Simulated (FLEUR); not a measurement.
## Magnetic state of RbNiCl3 from several starts

Wanted: the moments of RbNiCl3 and the energy of each order that was tried.

Calculated with FLEUR MaX-R8.1; PBE with U = 6 eV on Ni d; all-electron FLAPW, Dirac cores, scalar-relativistic bands.

## 1. Set-up

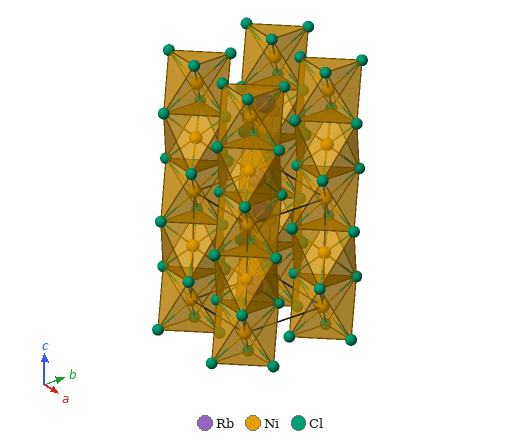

Start, viewed slightly off an axis; rubidium purple, nickel orange, chlorine teal. 1×1×2 cells are drawn. Some periodic images of atoms are drawn too.

As a file:

```xyz
10
Lattice="6.9550 0.0000 0.0000 -3.4775 6.0232 0.0000 0.0000 0.0000 5.9060" Properties=species:S:1:pos:R:3 pbc="T T T"
Rb    0.0000    4.0155    4.4295
Rb    3.4775    2.0077    1.4765
Ni    0.0000    0.0000    0.0000
Ni    0.0000    0.0000    2.9530
Cl   -1.8438    5.0800    1.4765
Cl    1.6337    0.9432    4.4295
Cl    0.0000    1.8865    1.4765
Cl    5.3213    0.9432    4.4295
Cl    1.8438    5.0800    1.4765
Cl    3.4775    4.1367    4.4295
```

## 2. Start 1: ferro ++

The parallel start is the test of whether parallel moments hold. A Hubbard U acts on the open shell, since semilocal functionals spread its electrons too much.

inpgen writes inp.xml from crystal.txt; cutoffs, mixing, functional, smearing and local orbitals are then set in the file. The k list default-1 (kpts.xml, not shown) is a Γ-centred 4×4×4 mesh; where the ranks do not divide the number of points, some are split in two of half the weight.

inp.xml

```
<?xml version="1.0" encoding="UTF-8" standalone="no"?>
<fleurInput fleurInputVersion="0.39">
   <comment>
      RbNiCl3
   </comment>
   <calculationSetup>
      <cutoffs Kmax="4.31" Gmax="12.9" GmaxXC="12.9" numbands="0"/>
      <scfLoop itmax="120" minDistance="0.0001" maxIterBroyd="15" imix="Anderson" alpha="0.05" precondParam="0.0" spinf="2.0" sdNocoIR="T"/>
      <coreElectrons ctail="T" frcor="F" kcrel="0" coretail_lmax="0"/>
      <xcFunctional name="pbe" relativisticCorrections="F"/>
      <magnetism jspins="2"/>
      <soc l_soc="F" theta="0.0" phi="0.0" spav="F"/>
      <expertModes spex="0" secvar="F"/>
      <geometryOptimization l_f="F" forcealpha="1.0" forcemix="BFGS" epsdisp="0.00001" epsforce="0.00001"/>
      <ldaU l_linMix="F" mixParam="0.05" spinf="1.0"/>
   </calculationSetup>
   <cell>
      <bzIntegration valenceElectrons="96.0" mode="hist" fermiSmearingEnergy="0.00183747">
         <kPointListSelection listName="default-1"/>
         <xi:include xmlns:xi="http://www.w3.org/2001/XInclude" href="kpts.xml"> </xi:include>
      </bzIntegration>
      <xi:include xmlns:xi="http://www.w3.org/2001/XInclude" href="sym.xml"> </xi:include>
      <bulkLattice scale="1.0">
         <bravaisMatrix>
            <row-1>   13.1430451965741018     0.0000000000000000     0.0000000000000000</row-1>
            <row-2>   -6.5715225982964993    11.3822110233162253     0.0000000000000000</row-2>
            <row-3>    0.0000000000000000     0.0000000000000000    11.1607224918875989</row-3>
         </bravaisMatrix>
      </bulkLattice>
   </cell>
   <atomSpecies>
      <species name="Rubidium (Rb)" element="Rb" atomicNumber="37">
         <mtSphere radius="2.8" gridPoints="925" logIncrement="0.014"/>
         <atomicCutoffs lmax="10" lnonsphr="8"/>
         <electronConfig flipSpins="F">
            <coreConfig>(1s1/2) (2s1/2) (2p1/2) (2p3/2) (3s1/2) (3p1/2) (3p3/2) (3d3/2) (3d5/2)</coreConfig>
            <valenceConfig>(4s1/2) (4p1/2) (4p3/2) (5s1/2)</valenceConfig>
            <stateOccupation state="(5s1/2)" spinUp="0.500000" spinDown="0.500000"/>
         </electronConfig>
         <energyParameters s="5" p="5" d="4" f="4"/>
         <lo type="SCLO" l="0" n="4" eDeriv="0"/>
         <lo type="SCLO" l="1" n="4" eDeriv="0"/>
      </species>
      <species name="Nickel (Ni2.001" element="Ni" atomicNumber="28">
         <mtSphere radius="2.67" gridPoints="883" logIncrement="0.014"/>
         <atomicCutoffs lmax="10" lnonsphr="8"/>
         <electronConfig flipSpins="F">
            <coreConfig>(1s1/2) (2s1/2) (2p1/2) (2p3/2)</coreConfig>
            <valenceConfig>(3s1/2) (3p1/2) (3p3/2) (4s1/2) (3d3/2) (3d5/2)</valenceConfig>
            <stateOccupation state="(3d3/2)" spinUp="2.0" spinDown="1.2"/>
            <stateOccupation state="(3d5/2)" spinUp="3.0" spinDown="1.8"/>
         </electronConfig>
         <energyParameters s="4" p="4" d="3" f="4"/>
         <ldaU l="2" U="6.0" J="0.0" l_amf="F"/>
         <lo type="SCLO" l="0" n="3" eDeriv="0"/>
         <lo type="SCLO" l="1" n="3" eDeriv="0"/>
      </species>
      <species name="Chlorine (Cl)" element="Cl" atomicNumber="17">
         <mtSphere radius="1.74" gridPoints="575" logIncrement="0.02"/>
         <atomicCutoffs lmax="6" lnonsphr="4"/>
         <electronConfig flipSpins="F">
            <coreConfig>(1s1/2) (2s1/2) (2p1/2) (2p3/2)</coreConfig>
            <valenceConfig>(3s1/2) (3p1/2) (3p3/2)</valenceConfig>
            <stateOccupation state="(3p1/2)" spinUp="0.833333" spinDown="0.833333"/>
            <stateOccupation state="(3p3/2)" spinUp="1.666667" spinDown="1.666667"/>
         </electronConfig>
         <energyParameters s="3" p="3" d="3" f="4"/>
      </species>
   </atomSpecies>
   <atomGroups>
      <atomGroup species="Rubidium (Rb)">
         <relPos label="                   1">1.000/3.000 -1.000/3.000 -1.000/4.000</relPos>
         <relPos label="                   2">-1.000/3.000 1.000/3.000 1.000/4.000</relPos>
         <force calculate="T" relaxXYZ="TTT"/>
      </atomGroup>
      <atomGroup species="Nickel (Ni2.001">
         <relPos label="                   3">.0000000000 .0000000000 .0000000000</relPos>
         <relPos label="                   4">.0000000000 .0000000000 1.000/2.000</relPos>
         <force calculate="T" relaxXYZ="TTT"/>
      </atomGroup>
      <atomGroup species="Chlorine (Cl)">
         <relPos label="                   5">.1566000000 -.1566000000 1.000/4.000</relPos>
         <relPos label="                   6">.3132000000 .1566000000 -1.000/4.000</relPos>
         <relPos label="                   7">.1566000000 .3132000000 1.000/4.000</relPos>
         <relPos label="                   8">-.1566000000 .1566000000 -1.000/4.000</relPos>
         <relPos label="                   9">-.3132000000 -.1566000000 1.000/4.000</relPos>
         <relPos label="                  10">-.1566000000 -.3132000000 -1.000/4.000</relPos>
         <force calculate="T" relaxXYZ="TTT"/>
      </atomGroup>
   </atomGroups>
   <output dos="F" band="F" slice="F">
      <bandDOS minEnergy="-.5*Htr" maxEnergy="0.5*Htr" sigma="0.015" storeEVData="T"/>
      <plotting iplot="0" polar="F">
         <plot TwoD="T" vec1="  1.0  0.0  0.0" vec2="  0.0  1.0  0.0" vec3="  0.0  0.0  1.0" zero="  0.0  0.0  0.0" file="plot"/>
      </plotting>
      <moessbauerParams electricFieldGradient="F" isomerShift="F" coreHyperfine="F" valenceHyperfine="F"/>
   </output>
</fleurInput>
```

crystal.txt

```
RbNiCl3
&input film=F cartesian=F /
6.95499999999  0.00000000000  0.00000000000
-3.47750000000  6.02320668331  0.00000000000
0.00000000000  0.00000000000  5.90600000000
1.8897261246
1.0 1.0 1.0

10
37 0.33333333333  0.66666666667  0.75000000000
37 0.66666666667  0.33333333333  0.25000000000
28 0.00000000000  0.00000000000  0.00000000000 : 2.001
28 0.00000000000  0.00000000000  0.50000000000 : 2.001
17 0.15660000000  0.84340000000  0.25000000000
17 0.31320000000  0.15660000000  0.75000000000
17 0.15660000000  0.31320000000  0.25000000000
17 0.84340000000  0.15660000000  0.75000000000
17 0.68680000000  0.84340000000  0.25000000000
17 0.84340000000  0.68680000000  0.75000000000

&kpt div1=4 div2=4 div3=4 gamma=T /
```

Run with:

```
$ OMP_NUM_THREADS=1 inpgen -f crystal.txt > inpgen.log  # inp.xml is then edited as shown
$ OMP_NUM_THREADS=1 mpirun -n 4 fleur_MPI > fleur.log
```

The log of the run:

```text
Welcome to FLEUR        (www.flapw.de)
      MaX-Release 8.1          (www.max-centre.eu)

 ========== k-point set info ==========
 Selected k-point list: default-1
 k-point list type: mesh
 4 x 4 x 4
 Number of k points: 12

 ------------Calculation Setup---------------------------
 Number of MPI-tasks      :            4
 Number of PE/node        :            4
 Number of OMP-threads    :            1
 k-points in parallel     :            4
 pe's per k-point         :            1
 No of k-point loops      :            3
 Eigenvalue solver        :       lapack
 Number of basis functions:         2338
 Approximate size of matrices (H+S) per k-point:         0.081 GB
 --------------------------------------------------------
 no density matrix found ... skipping LDA+U
 Reset of history
 Iteration:     1   Distance:      12.82580430 me/bohr^3
 Iteration:     2   Distance:      12.78214526 me/bohr^3
 Iteration:     3   Distance:      12.24666633 me/bohr^3
 Iteration:     4   Distance:      10.51665225 me/bohr^3
 Iteration:     5   Distance:       3.73390523 me/bohr^3
 Iteration:     6   Distance:       2.49757678 me/bohr^3
 Iteration:     7   Distance:       0.68727605 me/bohr^3
 Iteration:     8   Distance:       0.78350494 me/bohr^3
 Iteration:     9   Distance:       0.58303077 me/bohr^3
 Iteration:    10   Distance:       0.28909659 me/bohr^3
 Iteration:    11   Distance:       0.08600349 me/bohr^3
 Iteration:    12   Distance:       0.08762396 me/bohr^3
 Iteration:    13   Distance:       0.08207438 me/bohr^3
 Iteration:    14   Distance:       0.06683365 me/bohr^3
 Iteration:    15   Distance:       0.06470710 me/bohr^3
 Iteration:    16   Distance:       0.02283239 me/bohr^3
 Iteration:    17   Distance:       0.02085930 me/bohr^3
 Iteration:    18   Distance:       0.01175788 me/bohr^3
 Iteration:    19   Distance:       0.00314443 me/bohr^3
 Iteration:    20   Distance:       0.00133328 me/bohr^3
 Iteration:    21   Distance:       0.00095224 me/bohr^3
 Iteration:    22   Distance:       0.00017611 me/bohr^3
 Iteration:    23   Distance:       0.00013192 me/bohr^3
 Iteration:    24   Distance:       0.00012831 me/bohr^3
 Iteration:    25   Distance:       0.00024746 me/bohr^3
 Iteration:    26   Distance:       0.00005077 me/bohr^3

 ********************************************************************
 Run finished successfully
 Stop message:
   all done
 ********************************************************************

--- out.xml (last complete iteration) ---
<iteration numberForCurrentRun="   26" overallNumber="   26">
         [... left out ...]
         <bandgap value="3.0260794194" units="eV"/>
         <sumValenceSingleParticleEnergies value="-53.4126014450" units="Htr"/>
         <FermiEnergy value="0.0799384095" units="Htr"/>
         <valenceDensity>
            <mtCharges spin="1">
               <mtCharge atomType="1" total="3.8103156" s="0.9889506" p="2.8024409" d="0.0160672" f="0.0023181"/>
               <mtCharge atomType="2" total="9.6960208" s="1.2471238" p="3.3208128" d="5.0483028" f="0.0569687"/>
               <mtCharge atomType="3" total="2.0906021" s="0.6677734" p="1.4174679" d="0.0049012" f="0.0003901"/>
            </mtCharges>
            <mtCharges spin="2">
               <mtCharge atomType="1" total="3.8085357" s="0.9887471" p="2.8016841" d="0.0153444" f="0.0022412"/>
               <mtCharge atomType="2" total="8.0264662" s="1.2414696" p="3.3183188" d="3.3892139" f="0.0558833"/>
               <mtCharge atomType="3" total="2.0231808" s="0.6642529" p="1.3544277" d="0.0041350" f="0.0003114"/>
            </mtCharges>
            <spinDependentCharge spin="1" total="50.0000000" interstitial="10.4437142" mtSpheres="39.5562858"/>
            <spinDependentCharge spin="2" total="46.0000000" interstitial="10.1909117" mtSpheres="35.8090883"/>
            <totalCharge value="96.0000000000"/>
         </valenceDensity>
         [... left out ...]
         <allElectronCharges>
            <spinDependentCharge spin="1" total="118.0000000" interstitial="10.4451246" mtSpheres="107.5548754"/>
            <spinDependentCharge spin="2" total="114.0000000" interstitial="10.1923189" mtSpheres="103.8076811"/>
            <totalCharge value="231.9999999453"/>
         </allElectronCharges>
         <magneticMomentsInMTSpheres units="muBohr">
            <globalMagMoment atomType="1" vec="0.00000   0.00000   0.00178"/>
            <localMagMoment atomType="1" vec="0.00000   0.00000   0.00178"/>
            <globalMagMoment atomType="2" vec="0.00000   0.00000   1.66955"/>
            <localMagMoment atomType="2" vec="0.00000   0.00000   1.66955"/>
            <globalMagMoment atomType="3" vec="0.00000   0.00000   0.06742"/>
            <localMagMoment atomType="3" vec="0.00000   0.00000   0.06742"/>
         </magneticMomentsInMTSpheres>
         <moessbauerParams unitsHFF="kG" unitsIS="e/bohr^3" unitsEFG="Htr/bohr^2">
         </moessbauerParams>
         <totalEnergy value="   -11773.9753449578" units="Htr">
            <sumOfEigenvalues value="    -6812.9969530293">
               <coreElectrons value="-6759.5843515843"/>
               <valenceElectrons value="-53.4126014450"/>
            </sumOfEigenvalues>
            <densityCoulombPotentialIntegral value="-18170.9416161073"/>
            <densityEffectivePotentialIntegral value="-18817.8522062606"/>
            <chargeDenXCDenIntegral value="-498.3034090125"/>
            <FockExchangeEnergyValence value="0.0000000000"/>
            <FockExchangeEnergyCore value="0.0000000000"/>
            <atomTypeDependentContributions atomType="1">
               <electronNucleiInteractionDifferentMTs value="7186.7656576599"/>
               <MadelungTerm value="-24.8193342775"/>
            </atomTypeDependentContributions>
            <atomTypeDependentContributions atomType="2">
               <electronNucleiInteractionDifferentMTs value="3655.6536923778"/>
               <MadelungTerm value="-7.8465496832"/>
            </atomTypeDependentContributions>
            <atomTypeDependentContributions atomType="3">
               <electronNucleiInteractionDifferentMTs value="3240.5782563179"/>
               <MadelungTerm value="-81.1796363695"/>
            </atomTypeDependentContributions>
            <dftUCorrection value="-1.7867455627"/>
            <tkbTimesEntropy value="0.0000000000"/>
            <freeEnergy value="-11773.9753449578"/>
            <extrapolationTo0K value="-11773.9753449578"/>
         </totalEnergy>
         <ldaUDensityMatrix>
            <densityMatrixFor spin="1" atomType="2" uIndex="1" l="2" U="6.00000000" J="0.00000000">
               (+1.00324,+0.00000) (+0.00000,+0.00000) (+0.00000,+0.00000) (+0.00000,+0.02399) (+0.00000,+0.00000)
               (+0.00000,+0.00000) (+1.02582,+0.00000) (+0.00000,+0.00000) (+0.00000,+0.00000) (+0.00000,-0.02399)
               (+0.00000,+0.00000) (+0.00000,+0.00000) (+0.99020,+0.00000) (+0.00000,+0.00000) (+0.00000,+0.00000)
               (+0.00000,-0.02399) (+0.00000,+0.00000) (+0.00000,+0.00000) (+1.02582,+0.00000) (+0.00000,+0.00000)
               (+0.00000,+0.00000) (+0.00000,+0.02399) (+0.00000,+0.00000) (+0.00000,+0.00000) (+1.00324,+0.00000)
            </densityMatrixFor>
            <densityMatrixFor spin="2" atomType="2" uIndex="1" l="2" U="6.00000000" J="0.00000000">
               (+0.72736,+0.00000) (+0.00000,+0.00000) (+0.00000,+0.00000) (+0.00000,-0.36142) (+0.00000,+0.00000)
               (+0.00000,+0.00000) (+0.47409,+0.00000) (+0.00000,+0.00000) (+0.00000,+0.00000) (+0.00000,+0.36142)
               (+0.00000,+0.00000) (+0.00000,+0.00000) (+0.98631,+0.00000) (+0.00000,+0.00000) (+0.00000,+0.00000)
               (+0.00000,+0.36142) (+0.00000,+0.00000) (+0.00000,+0.00000) (+0.47409,+0.00000) (+0.00000,+0.00000)
               (+0.00000,+0.00000) (+0.00000,-0.36142) (+0.00000,+0.00000) (+0.00000,+0.00000) (+0.72736,+0.00000)
            </densityMatrixFor>
         </ldaUDensityMatrix>
         <ldaUDensityMatrixConvergence>
            <distance spin="1" distance="0.000000"/>
            <distance spin="2" distance="0.000005"/>
         </ldaUDensityMatrixConvergence>
         <densityConvergence units="me/bohr^3">
            <chargeDensity spin="1" distance="0.0000215209"/>
            <chargeDensity spin="2" distance="0.0000393788"/>
            <overallChargeDensity distance="0.0000380793"/>
            <spinDensity distance="0.0000507706"/>
         </densityConvergence>
      </iteration>
```

The job ended after 14 min (4 MPI ranks of Arm Neoverse V1, shared host; peak memory 1 GiB).

Spin moment in the muffin-tin sphere by atom:

```tsv
atom	spin moment in the muffin-tin sphere (μB)
Rb1	0.00
Rb2	0.00
Ni3	1.67
Ni4	1.67
Cl5	0.07
Cl6	0.07
Cl7	0.07
Cl8	0.07
Cl9	0.07
Cl10	0.07
```

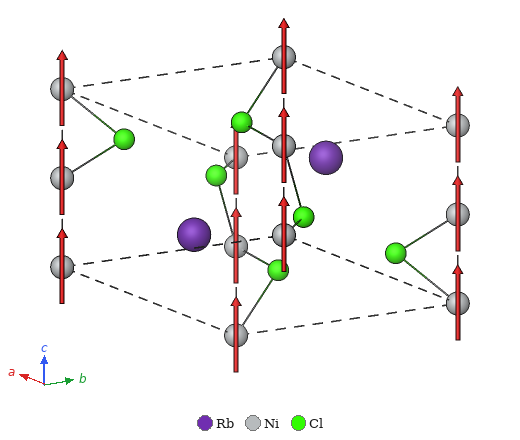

Spin moment in the muffin-tin sphere as arrows, the longest 1.67 μB. Up and down stand for the sign. Arrows give size and sign along the axis of quantisation, drawn up and down the page. Bonds to atoms that aren't drawn are left out. Some periodic images of atoms are drawn too.

This step gave:

* free energy: -320386.1908 eV
* program's band gap on this mesh (in a metal only a level spacing): 3.026 eV
* magnetization: 4 μB
* final state: ferromagnetic

After 26 cycles the largest moment stands at 1.67 μB.

(Part 1 of 2 ends here.)

[Logs and program files are shortened in this print: banners, set-up blocks, solver, clock and traceback lines can be left out without a mark of their own.]

[Logs are printed without paths, hosts, clocks, repeated set-up lines and the standing remarks that a program may print on its own settings, such as how far it seeks lower states.]

[Hosts, paths, dates, database ids (printed as entryN), source tags and the programs' standing remarks are cut or masked in the printed files.]

[Where a cell is said to come from a database of computed structures, the database is the Materials Project.]
